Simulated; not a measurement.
# MgPd₂ seen along its three axes

MgPd₂ in the orthorhombic space group Pnma; a = 5.462 Å, b = 4.083 Å and c = 8.106 Å. Cell and atoms were relaxed with PBEsol.

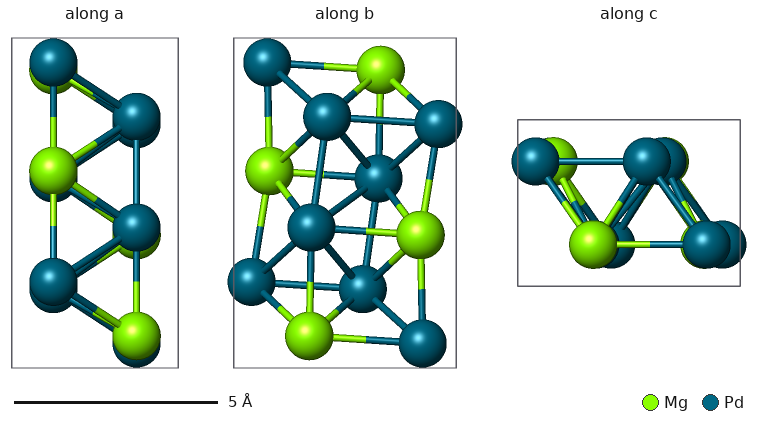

All three outlines are rectangles: b and c (4.08 by 8.11 Å) down a, a and c (5.46 by 8.11 Å) down b and a and b (5.46 by 4.08 Å) down c.

The structure is taken as given: this run doesn't tell whether it is the form that the compound takes at room conditions.

The run (cell relaxation, PBEsol, MgPd2, 12 atoms, k-mesh 7×9×5, cutoff 420 eV) took 1.7 min on 4 threads of Arm Neoverse V1, shared host.
